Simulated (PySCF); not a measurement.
**C4H3ClO (SMILES CC#CC(=O)Cl): PBE/6-311+G(d,p)**

What is the vertical ionisation energy of C4H3ClO at PBE/6-311+G**? 

Program for the calculation: PySCF 2.14.0.

**1. The molecule**

C4H3ClO: 9 atoms, total charge 0, spin state singlet. As SMILES, `CC#CC(=O)Cl`. The shape is that of a GFN2-xTB optimisation.

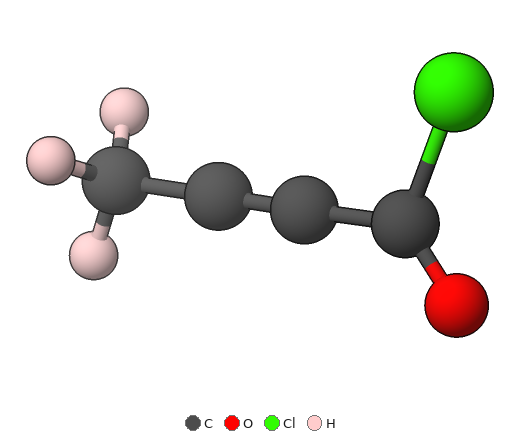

Viewed from a chosen angle; carbon dark grey, oxygen red, chlorine green, hydrogen pink.

**2. The energy at PBE/6-311+G(d,p)**

input.xyz

```xyz
9

C      0.234810    -1.542830     0.962180
C      0.091650    -0.364800     0.154600
C     -0.023310     0.624400    -0.525780
C     -0.176860     1.789830    -1.306670
O      0.252890     2.047850    -2.380700
Cl    -1.193990     2.971490    -0.428080
H     -0.739160    -1.847130     1.344000
H      0.663920    -2.353300     0.375000
H      0.890050    -1.325510     1.805450
```

calc.py

```python
from pyscf import gto, dft

system = gto.Mole()
system.atom = 'input.xyz'
system.max_memory = 1860
system.basis = '6-311+g**'
system.verbose = 3
system.build()

mf = dft.RKS(system)
mf.xc = 'pbe'
mf.grids.level = 4
mf.conv_tol = 1e-10
mf.kernel()
if not mf.converged:
    mf = mf.newton().run(mf.mo_coeff, mf.mo_occ)

e_tot = mf.e_tot
print(f'total energy: {e_tot:.8f} hartree')
```

On the command line:

```console
$ OMP_NUM_THREADS=1 python calc.py
```

The program printed:

```text
WARN: 1 small eigenvectors of overlap matrix removed because of linear dependency between AOs.

converged SCF energy = -689.209332281315
total energy: -689.20933228 hartree
```

It took 40 s on 1 thread of Arm Neoverse V2, shared host; peak memory 1.2 GiB.

**3. The doublet cation, same level**

input.py

```python
from pyscf import gto, dft

mol = gto.M(
    atom='''
C      0.234810    -1.542830     0.962180
C      0.091650    -0.364800     0.154600
C     -0.023310     0.624400    -0.525780
C     -0.176860     1.789830    -1.306670
O      0.252890     2.047850    -2.380700
Cl    -1.193990     2.971490    -0.428080
H     -0.739160    -1.847130     1.344000
H      0.663920    -2.353300     0.375000
H      0.890050    -1.325510     1.805450
''',
    charge=1,
    max_memory=1860,
    spin=1,
    basis='6-311+g**',
    verbose=4,
)

mf = dft.UKS(mol)
mf.xc = 'pbe'
mf.conv_tol = 1e-10
mf.grids.level = 4
mf.kernel()
if not mf.converged:
    mf = mf.newton().run(mf.mo_coeff, mf.mo_occ)

energy = mf.e_tot
print('Final energy', energy)
```

On the command line:

```console
$ OMP_NUM_THREADS=1 python input.py
```

The program printed:

```text
PySCF version 2.14.0

[INPUT] num. atoms = 9
[INPUT] num. electrons = 51
[INPUT] charge = 1
[INPUT] spin (= nelec alpha-beta = 2S) = 1
[INPUT] symmetry False subgroup None
[INPUT] Mole.unit = angstrom
[INPUT] Symbol           X                Y                Z      unit          X                Y                Z       unit  Magmom
[INPUT]  1 C      0.234810000000  -1.542830000000   0.962180000000 AA    0.443726591309  -2.915526156763   1.818256682534 Bohr   0.0
[INPUT]  2 C      0.091650000000  -0.364800000000   0.154600000000 AA    0.173193399316  -0.689372090241   0.292151658858 Bohr   0.0
[INPUT]  3 C     -0.023310000000   0.624400000000  -0.525780000000 AA   -0.044049515964   1.179944992178  -0.993580201774 Bohr   0.0
[INPUT]  4 C     -0.176860000000   1.789830000000  -1.306670000000 AA   -0.334216962391   3.382288509530  -2.469248435185 Bohr   0.0
[INPUT]  5 O      0.252890000000   2.047850000000  -2.380700000000 AA    0.477892839641   3.869875644191  -4.498870984752 Bohr   0.0
[INPUT]  6 Cl    -1.193990000000   2.971490000000  -0.428080000000 AA   -2.256314095469   5.615302281884  -0.808953959404 Bohr   0.0
[INPUT]  7 H     -0.739160000000  -1.847130000000   1.344000000000 AA   -1.396809962234  -3.490569816468   2.539791911415 Bohr   0.0
[INPUT]  8 H      0.663920000000  -2.353300000000   0.375000000000 AA    1.254626968621  -4.447092488939   0.708647296712 Bohr   0.0
[INPUT]  9 H      0.890050000000  -1.325510000000   1.805450000000 AA    1.681950737169  -2.504850875372   3.411806031596 Bohr   0.0

nuclear repulsion = 237.368216372955
number of shells = 76
number of NR pGTOs = 251
number of NR cGTOs = 158
basis = 6-311+g**
ecp = {}

******** <class 'pyscf.dft.uks.UKS'> ********
method = UKS
initial guess = minao
damping factor = 0
level_shift factor = 0
DIIS = <class 'pyscf.scf.diis.CDIIS'>
diis_start_cycle = 1
diis_space = 8
diis_damp = 0
SCF conv_tol = 1e-10
SCF conv_tol_grad = None
SCF max_cycles = 50
direct_scf = True
direct_scf_tol = 1e-13
number electrons alpha = 26  beta = 25
XC library pyscf.dft.libxc version 7.0.0
    S. Lehtola, C. Steigemann, M. J.T. Oliveira, and M. A.L. Marques.,  SoftwareX 7, 1–5 (2018)
XC functionals = pbe
    J. P. Perdew, K. Burke, and M. Ernzerhof.,  Phys. Rev. Lett. 77, 3865 (1996)
    J. P. Perdew, K. Burke, and M. Ernzerhof.,  Phys. Rev. Lett. 78, 1396 (1997)
    J. P. Perdew, K. Burke, and M. Ernzerhof.,  Phys. Rev. Lett. 77, 3865 (1996)
    J. P. Perdew, K. Burke, and M. Ernzerhof.,  Phys. Rev. Lett. 78, 1396 (1997)
radial grids:
    Treutler-Ahlrichs [JCP 102, 346 (1995); DOI:10.1063/1.469408] (M4) radial grids

becke partition: Becke, JCP 88, 2547 (1988); DOI:10.1063/1.454033
pruning grids: <function nwchem_prune>
grids dens level: 4
symmetrized grids: False
atomic radii adjust function: <function treutler_atomic_radii_adjust>
small_rho_cutoff = 0
Set gradient conv threshold to 1e-05
tot grids = 218512
init E= -689.932316168596

WARN: 1 small eigenvectors of overlap matrix removed because of linear dependency between AOs.

[... the frontier-level lines of each cycle are left out ...]


cycle= 1 E= -688.665964094759  delta_E= 1.27  |g|= 0.658  |ddm|=  633
cycle= 2 E= -685.944422408308  delta_E= 2.72  |g|= 2.24  |ddm|= 8.59
cycle= 3 E= -688.72392406453  delta_E= -2.78  |g|= 0.436  |ddm|= 5.09
cycle= 4 E= -688.66475753837  delta_E= 0.0592  |g|= 0.533  |ddm|=  3.5
cycle= 5 E= -688.828480732538  delta_E= -0.164  |g|= 0.169  |ddm|= 1.65
cycle= 6 E= -688.834720585191  delta_E= -0.00624  |g|= 0.12  |ddm|= 1.88
cycle= 7 E= -688.836964425081  delta_E= -0.00224  |g|= 0.106  |ddm|= 2.06
cycle= 8 E= -688.845169225266  delta_E= -0.0082  |g|= 0.0188  |ddm|= 0.909
cycle= 9 E= -688.845328541993  delta_E= -0.000159  |g|= 0.00643  |ddm|= 0.0493
cycle= 10 E= -688.845338313004  delta_E= -9.77e-06  |g|= 0.00458  |ddm|= 0.0378
cycle= 11 E= -688.845351846981  delta_E= -1.35e-05  |g|= 0.000933  |ddm|= 0.0295
cycle= 12 E= -688.845352212054  delta_E= -3.65e-07  |g|= 0.000518  |ddm|= 0.011
cycle= 13 E= -688.845352374222  delta_E= -1.62e-07  |g|= 0.000128  |ddm|= 0.00438
cycle= 14 E= -688.845352381954  delta_E= -7.73e-09  |g|= 0.000115  |ddm|= 0.00142
cycle= 15 E= -688.845352390095  delta_E= -8.14e-09  |g|= 4.15e-05  |ddm|= 0.000926
cycle= 16 E= -688.845352390016  delta_E= 7.92e-11  |g|= 4.65e-05  |ddm|= 0.000197
cycle= 17 E= -688.84535239136  delta_E= -1.34e-09  |g|= 9.85e-06  |ddm|= 0.000469
cycle= 18 E= -688.845352391448  delta_E= -8.82e-11  |g|= 2.08e-06  |ddm|= 0.000107
Extra cycle  E= -688.845352391417  delta_E= 3.13e-11  |g|= 6.98e-06  |ddm|= 6.41e-05
converged SCF energy = -688.845352391417  <S^2> = 0.7519472  2S+1 = 2.0019463
Final energy -688.8453523914167
```

It took 94 s on 1 thread of Arm Neoverse V2, shared host; peak memory 1.2 GiB.

**4. What came out**

Level: PBE/6-311+G**.

```
                                          quantity          value
                     singlet C4H3ClO: total energy  -689.20933 Eh
                    singlet C4H3ClO: dipole moment         4.68 D
                      singlet C4H3ClO: HOMO energy       -6.93 eV
                      singlet C4H3ClO: LUMO energy       -3.08 eV
                    singlet C4H3ClO: HOMO–LUMO gap        3.85 eV
                      doublet cation: total energy  -688.84535 Eh
doublet cation: HOMO energy (highest over α and β)      -13.49 eV
 doublet cation: LUMO energy (lowest over α and β)      -12.88 eV
                              doublet cation: ⟨S²⟩          0.752
vertical ionisation energy (to the doublet cation)       9.904 eV
```

What this shows: Removing an electron at fixed nuclei costs 9.90 eV (956 kJ/mol). −ε(HOMO) before ionisation, 6.93 eV, is 2.97 eV below this ionisation energy. Mulliken charges (doublet cation) run from -0.60 on C1 to +0.49 on C3; in a basis this large or diffuse they mean little.
